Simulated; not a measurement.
**From HSE06 to G0W0: Sb2Ru (Pnnm)**

Wanted: the gap of Sb2Ru (Pnnm) with a many-body correction, and the time that it takes.

Calculated with the unnamed code; HSE06, then G0W0 on it, plane waves, PAW.

**Experimental background.**

- Gap 0.29 eV: transport gap from activated resistivity above 250 K, current along c; electrical resistivity, Arrhenius fit; bulk crystal (single crystal grown by self-flux) (“Huge Thermoelectric Power Factor: FeSb2 versus FeAs2 and RuSb2”, 2009, arxiv:0910.0784).

## (1) Starting point

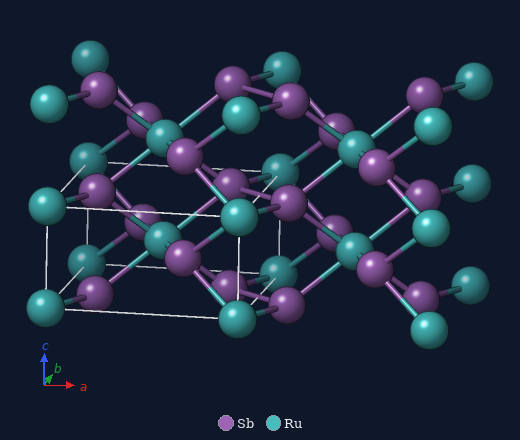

The starting structure, seen slightly off an axis (antimony purple, ruthenium teal). 2×1×2 cells are drawn. Some periodic images of atoms are drawn too.

The cell and positions come from the Crystallography Open Database and are kept as given unless a step says otherwise. Spin-orbit coupling is left out unless a step names it.

The logs state that the PAW files were generated under PBE.

## (2) HSE06 levels on the mesh and at listed points

HSE06 mixes in a quarter of exact exchange at short range.

This step: DFT, HSE06, plane waves, PAW; PAW set soft_1.

The input, input.yaml:

```yaml
crystal:
  lattice:
    - [5.9514, 0.0, 0.0]
    - [0.0, 6.6743, 0.0]
    - [0.0, 0.0, 3.179]
  atoms:
    - { symbol: Sb, position: [0.1812, 0.359, 0.0] }
    - { symbol: Sb, position: [0.8188, 0.641, 0.0] }
    - { symbol: Sb, position: [0.6812, 0.141, 0.5] }
    - { symbol: Sb, position: [0.3188, 0.859, 0.5] }
    - { symbol: Ru, position: [0.0, 0.0, 0.0] }
    - { symbol: Ru, position: [0.5, 0.5, 0.5] }
kpoints:
  mp_grid: { grid: [4, 2, 4] }
  band_path:
    path:
      - [0.0, 0.0, 0.0]
      - [0.5, 0.0, 0.0]
      - [0.5, 0.5, 0.0]
      - [0.0, 0.5, 0.0]
      - [0.0, 0.0, 0.5]
      - [0.5, 0.0, 0.5]
      - [0.5, 0.5, 0.5]
      - [0.0, 0.5, 0.5]
      - [0.0, 0.0, 0.3]
      - [0.0, 0.25, 0.25]
    npoints: 1
hamiltonian:
  xc: hse06
  pseudopotentials: { kind: paw, paw: { folder: soft_1 } }
scf:
  occupations: { method: fixed }
  n_extra_bands: 6
output:
  eigenvalues: true
```

Run with:

```console
$ dft run input.yaml --threads 4 --pin off --max-ram 138240MiB --backend cuda --events-out ev --progress --plain --runs-dir out --devices 1 --max-vram 26GiB
```

Numbers of over 12 decimals in the logs are rounded to 6 here.

Log:

```text
scf.n_extra_bands = 6 over 46 filled bands (N_el = 92.0): the run solves 52 bands
GPUs: using 1 of 1 available (devices: 1).
Engine: dft, x86_64-unknown-linux-gnu
Pseudopotentials: kind: paw
Pseudopotential: Sb, paw, valence charge 15, recommended cutoff 420 eV (normal), soft_1/Sb.paw
Pseudopotential: Ru, paw, valence charge 16, recommended cutoff 420 eV (normal), soft_1/Ru.paw
Functional definition: HSE06
  parameter a = 0.25
  parameter omega = 0.11/bohr
  exchange = pbe_x - a*pbe_x_sr(omega) + a*exact_x_sr(omega)
  correlation = pbe_c
davidson cushion auto → on  (no smearing: the cushion is to keep the highest requested band from converging to the state above it; pin scf.eigensolver.cushion to override)
device memory: the entry about to start is reckoned to put 2.7 GiB on a device that reports 57.2 GiB free (of which the cap on the GPU budget leaves the run 26.0 GiB)
GPU FFT provider: cuFFT
GPU libraries: cuBLAS 13.8.2, cuFFT 12.4.0, cuSOLVER 12.3.4
Crystal: 6 atoms, lattice volume = 126.274 Å³
Basis set: ecut = 420 eV, 2471 PW (Γ)
Bands: 52, of which v1, the nominal top of the filled ones, is band 46 counted from 1 (45 counted from 0)
Symmetry: 8 space group operations
Space group: Pnnm (ITA 58), of the structure as read, at distance tolerance 5.0e-5 Å
k-points: 18 of 32
Non-local potential: Sb, projectors of the file, l = 0: 2, l = 1: 2, l = 2: 2, l = 3: 1
Non-local potential: Ru, projectors of the file, l = 0: 3, l = 1: 2, l = 2: 2, l = 3: 1
PAW form: soft (Blöchl's): semilocal exchange-correlation on the pseudo side does not see the compensation charge
PAW frozen core: Sb, regenerated for the run's functional, and the local potential with it (the file was generated under x = pbe(κ = 0.804, μ = 0.219515), c = pbe(β = 0.066725))
PAW frozen core: Ru, regenerated for the run's functional, and the local potential with it (the file was generated under x = pbe(κ = 0.804, μ = 0.219515), c = pbe(β = 0.066725))
PAW one-centre angular grid: Sb, 590 points (default); XC on 64 Gauss nodes
PAW one-centre angular grid: Ru, 590 points (default); XC on 64 Gauss nodes
Initial density: superposition of atomic densities (chi_scale 0.1, normalization cell, long waves kept (reshape's long-wave potential 0.00 eV rms))
Initial wavefunctions: pseudopotential atomic-orbital guess
GPU buffer pool allocated for 43200 grid points (all kernels)
GPU transforms: local potential and band sums: pruned to the plane-wave sphere, on 40×45×24
Functional: x = pbe(κ = 0.804, μ = 0.219515), c = pbe(β = 0.066725), warm-up for x = pbe(κ = 0.804, μ = 0.219515) + 0.25 (exact − pbe) at short range (hse, ω = 0.207870 Å⁻¹), c = pbe(β = 0.066725); HSE06 as pw.x's `hse` composes it (authors' and Libxc's form: `xc: wpbeh`)
SCF iter   1: F=—  HF=-37697.851516 eV  |F-HF|=—  |Δ(HF+E_count)|=         —  Δρ=6.68e-2  dr2=5.48e0  ethr=1.00e-1  ⟨swp⟩=4.1  Hψ=2662  notcnv=0
preconditioner: auto → none  [insulator: Δε(μ)=0.450 eV  Ē_g=19.552 eV  n_scr=38 (ndim 8)  ℏωp=28.8 eV  f_vac=0.000]
SCF iter   2: F=—  HF=-37699.379506 eV  |F-HF|=—  |Δ(HF+E_count)|=    1.53e0  Δρ=8.45e-2  dr2=1.87e1  ethr=5.96e-3  ⟨swp⟩=3.4  Hψ=2624  notcnv=0
SCF iter   3: F=—  HF=-37697.220007 eV  |F-HF|=—  |Δ(HF+E_count)|=    2.16e0  Δρ=3.25e-2  dr2=1.93e0  ethr=5.96e-3  ⟨swp⟩=3.0  Hψ=2381  notcnv=0
iter 4 solved again at ethr=1.24e-4 eV; its pass at ethr=2.10e-3 eV (dr2=1.14e-1 eV) is discarded
SCF iter   4: F=—  HF=-37696.955561 eV  |F-HF|=—  |Δ(HF+E_count)|=   2.64e-1  Δρ=9.60e-3  dr2=1.11e-1  ethr=1.24e-4  ⟨swp⟩=2.1  Hψ=4149  notcnv=0
SCF iter   5: F=—  HF=-37696.941003 eV  |F-HF|=—  |Δ(HF+E_count)|=   1.46e-2  Δρ=1.12e-3  dr2=4.99e-4  ethr=1.20e-4  ⟨swp⟩=3.0  Hψ=2226  notcnv=0
SCF iter   6: F=—  HF=-37696.941294 eV  |F-HF|=—  |Δ(HF+E_count)|=   2.91e-4  Δρ=3.32e-4  dr2=4.55e-5  ethr=5.43e-7  ⟨swp⟩=4.2  Hψ=3422  notcnv=0
SCF iter   7: F=—  HF=-37696.941291 eV  |F-HF|=—  |Δ(HF+E_count)|=   3.68e-6  Δρ=5.04e-5  dr2=2.55e-6  ethr=4.94e-8  ⟨swp⟩=3.0  Hψ=2569  notcnv=0
SCF iter   8: F=—  HF=-37696.941290 eV  |F-HF|=—  |Δ(HF+E_count)|=   3.85e-7  Δρ=1.24e-5  dr2=1.38e-7  ethr=2.77e-9  ⟨swp⟩=3.4  Hψ=2620  notcnv=0
SCF iter   9: F=-37696.941290 eV  HF=-37696.941290 eV  |F-HF|=2.40e-9  |Δ(HF+E_count)|=   1.29e-8  Δρ=2.92e-6  dr2=6.39e-9  ethr=1.50e-10  ⟨swp⟩=4.0  Hψ=2652  notcnv=0
SCF 1 converged in 9 iterations: F = -37696.941290 eV  dr2 = 6.39e-9
  greatest PAW one-centre occupation: 1.000 electrons in one spin orbital (limit 2), on the Ru atom at site 4 (counted from 0), in its partial waves of l = 0
device memory: the entry about to start is reckoned to put 3.4 GiB on a device that reports 57.1 GiB free (of which the cap on the GPU budget leaves the run 26.0 GiB)
GPU FFT provider: cuFFT
GPU libraries: cuBLAS 13.8.2, cuFFT 12.4.0, cuSOLVER 12.3.4
Initial density: handed on by an earlier stage of this run
Initial wavefunctions: those handed on with the density
GPU buffer pool allocated for 43200 grid points (all kernels)
GPU transforms: local potential and band sums: pruned to the plane-wave sphere, on 40×45×24
Functional: x = pbe(κ = 0.804, μ = 0.219515) + 0.25 (exact − pbe) at short range (hse, ω = 0.207870 Å⁻¹), c = pbe(β = 0.066725); HSE06 as pw.x's `hse` composes it (authors' and Libxc's form: `xc: wpbeh`)
Exchange kernel: α = 0.2500, screened, ω = 0.2079 Å⁻¹, Wigner–Seitz truncation, v(0) = 1016.2683 eV·Å³, q-mesh 4×2×4, nearest image of the exchange supercell L = 12.72 Å, pair-density grid 32×36×18, without the augmentation charges, whose exchange is taken in its separable form by FFT convolution over the k-point mesh (sized by the pseudopotential files, 40×45×24 at the most), smooth part of the exact exchange by density-matrix convolution in up to 2.86 GiB of GPU memory as planned if the GPU has room (build and FFT work areas not counted)
Frozen-core exchange: fock
[...]
preconditioner: auto → none  [insulator: Δε(μ)=0.379 eV  Ē_g=7.552 eV  n_scr=38 (ndim 8)  ℏωp=19.8 eV  f_vac=0.000]
[...]
SCF iter   5: F=—  HF=-37718.442080 eV  |F-HF|=—  |Δ(HF+E_count)|=   3.96e-2  Δρ=1.82e-3  dr2=1.40e-3  ethr=1.72e-7  ⟨swp⟩=5.0  Hψ=3976  notcnv=0
SCF iter   6: F=—  HF=-37718.441639 eV  |F-HF|=—  |Δ(HF+E_count)|=   4.42e-4  Δρ=3.13e-4  dr2=5.46e-4  ethr=1.72e-7  ⟨swp⟩=3.1  Hψ=2647  notcnv=0
SCF iter   7: F=—  HF=-37718.444184 eV  |F-HF|=—  |Δ(HF+E_count)|=   2.55e-3  Δρ=5.48e-4  dr2=1.32e-4  ethr=4.01e-8  ⟨swp⟩=4.6  Hψ=3434  notcnv=0
SCF iter   8: F=-37718.444148 eV  HF=-37718.444148 eV  |F-HF|=2.47e-7  |Δ(HF+E_count)|=   3.64e-5  Δρ=2.39e-5  dr2=4.82e-5  ethr=4.01e-8  ⟨swp⟩=3.0  Hψ=2350  notcnv=0
SCF 2 stopped early in 8 iterations: F = -37718.444148 eV  dr2 = 4.82e-5
  greatest PAW one-centre occupation: 1.000 electrons in one spin orbital (limit 2), on the Ru atom at site 5 (counted from 0), in its partial waves of l = 0
hybrid outer 1: dexx = +5.287e-2 eV, tail = 3.18e-4 eV
GPU FFT provider: cuFFT
GPU libraries: cuBLAS 13.8.2, cuFFT 12.4.0, cuSOLVER 12.3.4
GPU buffer pool allocated for 43200 grid points (all kernels)
GPU transforms: local potential and band sums: pruned to the plane-wave sphere, on 40×45×24
Exchange kernel: α = 0.2500, screened, ω = 0.2079 Å⁻¹, Wigner–Seitz truncation, v(0) = 1016.2683 eV·Å³, q-mesh 4×2×4, nearest image of the exchange supercell L = 12.72 Å, pair-density grid 32×36×18, without the augmentation charges, whose exchange is taken in its separable form by FFT convolution over the k-point mesh (sized by the pseudopotential files, 40×45×24 at the most), smooth part of the exact exchange by density-matrix convolution in up to 2.86 GiB of GPU memory as planned if the GPU has room (build and FFT work areas not counted)
Frozen-core exchange: fock
SCF iter   1: F=—  HF=-37718.444212 eV  |F-HF|=—  |Δ(HF+E_count)|=         —  Δρ=1.88e-4  dr2=1.72e-5  ethr=1.73e-6  ⟨swp⟩=3.0  Hψ=2192  notcnv=0
preconditioner: auto → none  [insulator: Δε(μ)=0.485 eV  Ē_g=7.568 eV  n_scr=38 (ndim 8)  ℏωp=19.8 eV  f_vac=0.000]
SCF iter   2: F=—  HF=-37718.444236 eV  |F-HF|=—  |Δ(HF+E_count)|=   2.42e-5  Δρ=7.35e-5  dr2=2.74e-6  ethr=1.24e-8  ⟨swp⟩=4.1  Hψ=2897  notcnv=0
iter 3 solved again at ethr=9.68e-11 eV; its pass at ethr=2.57e-9 eV (dr2=8.91e-8 eV) is discarded
SCF iter   3: F=—  HF=-37718.444235 eV  |F-HF|=—  |Δ(HF+E_count)|=   6.64e-7  Δρ=1.68e-5  dr2=4.05e-7  ethr=9.68e-11  ⟨swp⟩=3.3  Hψ=4573  notcnv=0
SCF iter   4: F=—  HF=-37718.444237 eV  |F-HF|=—  |Δ(HF+E_count)|=   1.56e-6  Δρ=1.54e-5  dr2=1.47e-7  ethr=9.49e-11  ⟨swp⟩=4.8  Hψ=3013  notcnv=0
SCF iter   5: F=-37718.444237 eV  HF=-37718.444237 eV  |F-HF|=8.73e-11  |Δ(HF+E_count)|=   3.37e-8  Δρ=5.32e-7  dr2=3.55e-8  ethr=9.49e-11  ⟨swp⟩=3.0  Hψ=2211  notcnv=0
SCF 3 converged in 5 iterations: F = -37718.444237 eV  dr2 = 3.55e-8
hybrid outer 2: dexx = +3.972e-5 eV, tail = 3.24e-7 eV, Δε = 6.69e-3 eV (about 2.72e-4 eV left of the loop's levels)
device memory: the entry about to start is reckoned to put 0.8 GiB on a device that reports 64.9 GiB free (of which the cap on the GPU budget leaves the run 26.0 GiB)
NSCF: frozen V_eff on 10 k-points
hybrid SCF converged: 2 outer / 13 inner (+9 warm-up), last move |dexx| = 3.97e-5 eV, tail = 3.24e-7 eV
Stability not checked: this state was not tested for a lower state beside it, because the functional holds exact exchange (a hybrid, or Hartree-Fock), whose exchange loop this test does not read (fock_operator; see scf.lower_state_search)
Free energy (F): -37718.444240 eV
Frozen-core exchange: fock
Harris-Foulkes:  -37718.444240 eV  (|F-HF|=8.73e-11)
Internal energy: -37718.444240 eV  (E = F + TS)
E sigma→0 (E₀):  -37718.444240 eV
Fermi energy:    14.434628 eV
--- Per-component energies (eV) ---
  E_band       = -925.186578
  E_kinetic    = 1580.249475
  E_local      = -8976.496941  (includes V_loc(G=0)·N_el)
  E_nonlocal   = 2384.276662
  E_hartree    = 3547.647939
  E_xc         = -593.579235
  E_vxc        = -635.956218  (∫ρ·V_xc dr)
  E_exx        = -273.992618  (= α·E_x^exact, valence–valence)
  E_paw        = -25080.231659  (= ΣΔE_a)
  E_vpaw       = -1824.572613  (= ΣTr[D̂ρ^β])
  E_aug_tail   = 0.001933  (compensation charges beyond the density's cutoff)
  E_ewald      = -10305.440306
  E_core_change = -0.879491  (= ΣΔE_core)
  E_smearing   = -0.000000  (= −TS)
  E_closure    = -0.000000  (closes the sum)
  Σ components = -37718.444240   (vs F -37718.444240, Δ=-7.28e-12)
--- Band table (eV; the first three rows and the last of 18) ---
  k-point 0: bands = [... 42 lower, 12.9552, 13.1363, 13.1650, 13.4473, 16.7438, 17.4687, 18.6350, 19.1710, ... 2 higher]
  k-point 1: bands = [... 42 lower, 12.5684, 13.2039, 13.2191, 13.3176, 14.9209, 16.0618, 16.7518, 17.3627, ... 2 higher]
  k-point 2: bands = [... 42 lower, 12.6986, 12.6986, 13.4295, 13.4295, 15.6102, 15.6102, 17.1320, 17.1320, ... 2 higher]
  k-point 17: bands = [... 42 lower, 12.3217, 12.3217, 14.4346, 14.4346, 15.7407, 15.7407, 17.4771, 17.4771, ... 2 higher]
```

The job ended after 20 s (1 × NVIDIA H100 80GB HBM3 (shared by 3 runs) with 4 threads of AMD EPYC 7R13 (Zen 3), shared host; peak memory 1.5 GiB).

In the SCF lines HF is the Harris–Foulkes energy and dr2 the Hartree energy of the density residual, in eV; the loop may stop once dr2 is under the threshold and the program's other checks hold. Hψ counts applications of the Hamiltonian.

Numbers from this step:

```yaml
gap: 0.4863 eV
valence_top_at: R
conduction_bottom_at: k = (0.000, 0.000, 0.250)
least_direct_gap: 0.9438 eV
exact_exchange_fraction: 0.25
```

Over mesh and listed points the gap is 0.486 eV, from k = (0.500, 0.500, 0.500) to k = (0.000, 0.000, 0.250). The least direct gap found is 0.944 eV, at k = (0.000, 0.250, 0.250). The program's warnings for this run: metallic iterate; metallic semilocal start.

(Continued in part 2 of 3.)

[Paths, hosts, dates, memory and timing lines, banners, echoed tables and standing remarks are left out of the program output.]

[Logs are printed without paths, hosts, clocks, repeated set-up lines and the standing remarks that a program may print on its own settings, such as how far it seeks lower states.]

[Runs of the session that timed out or met a known fault of the program may be left out.]

[Cells called generated may have been cut or substituted from an entry of the Crystallography Open Database or the Materials Project.]

[Hosts, paths, dates, database ids (printed as entryN), source tags and the programs' standing remarks are cut or masked in the printed files.]

[Where an RPA ε∞ is given, it is that of the G0W0 mesh and is not shown converged in it. Names of k-points follow the symmetry that the program found, which can be lower than the space group named. Band edges on a path are those of the sampled points; other points can move an edge, and change direct to indirect where valleys lie close.]

[Hybrid gaps are those of their k-mesh and are not shown converged in it.]
